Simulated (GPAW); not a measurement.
CsBr (Pm-3m): refractive index against wavelength

The refractive index of CsBr (Pm-3m) below the direct gap (4.53 eV on the mesh) is read from one computed spectrum, n = √(Re ε).

It takes space group Pm-3m (No. 221, cubic). The conventional cell has a = 4.286 Å, b = 4.286 Å, c = 4.286 Å, α = 90.00°, β = 90.00°, γ = 90.00°. Cs on site a has 8 Br at 3.71 Å as nearest neighbours. Around Br on site b lie 8 Cs at 3.71 Å.

Method: GPAW 26.7.0, PBE, RPA, k-mesh 8×8×8, local fields up to 60 eV, Lorentzian half width 0.15 eV.

Launch of the response step: `OMP_NUM_THREADS=1 python df.py`. The run took 3.3 min, its band step included, on 1 thread of Arm Neoverse V1, on a shared host.

```tsv
wavelength (nm)	photon energy E (eV)	n
1064	1.165	1.6949
850	1.459	1.7012
700	1.771	1.7097
633	1.959	1.7157
532	2.331	1.7303
450	2.755	1.7518
405	3.061	?
```

In the single-oscillator model n² − 1 = E₀E_d/(E₀² − E²), so 1/(n² − 1) = E₀/E_d − E²/(E₀E_d) is linear in E².

Working, on the rows shown:

| x = E² (eV²) | y = 1/(n² − 1) |
| --- | --- |
| 1.35784 | 0.533992 |
| 2.12762 | 0.52796 |
| 3.13716 | 0.520001 |
| 3.83641 | 0.514502 |
| 5.43137 | 0.50152 |
| 7.59115 | 0.483371 |

Means: x̄ = 3.9136, ȳ = 0.51356. Σ(x − x̄)(y − ȳ) = -0.2123, Σ(x − x̄)² = 26.16. Slope = -0.2123 / 26.16 = -0.008116; intercept = ȳ − slope · x̄ = 0.54532. Turned back into n, the line misses the rows shown by at most 0.00041.

Question: What does the fit predict for the withheld row, and how well does it do?

Answer: At x = 9.3718 the line gives y = 0.46926, that is 1.7695. The run gave 1.7713, so the extrapolation is off by 0.0018, 2 % of the range in the table.

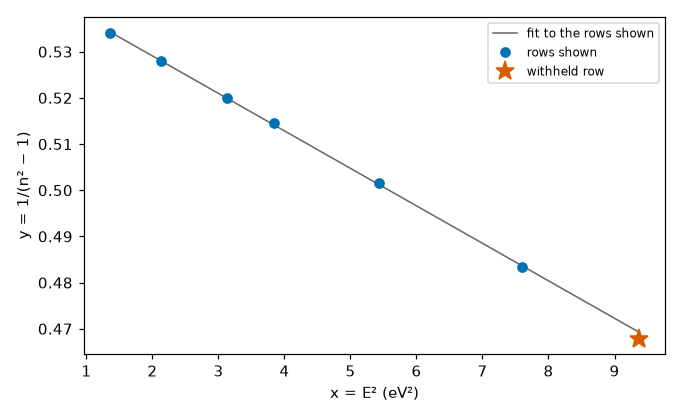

Refitted with all rows, the slope is -0.008245 and the intercept 0.54572. These give E₀ = √(intercept/−slope) = 8.14 eV and E_d = E₀/intercept = 14.9 eV; E₀ is 1.8 times the direct gap. The electronic limit at long wavelengths, without lattice vibrations, is n = √(1 + 1/intercept) = 1.683. The cell comes from an older database entry, whose edges can be off by a per cent or so. Excitons are left out; PBE gaps are as a rule too small. The values come from a sum over the points of one k-mesh and carry its error, which grows as the direct gap shrinks. Spin-orbit coupling is left out.

[Logs are printed without paths, hosts, clocks, repeated set-up lines and the standing remarks that a program may print on its own settings, such as how far it seeks lower states.]
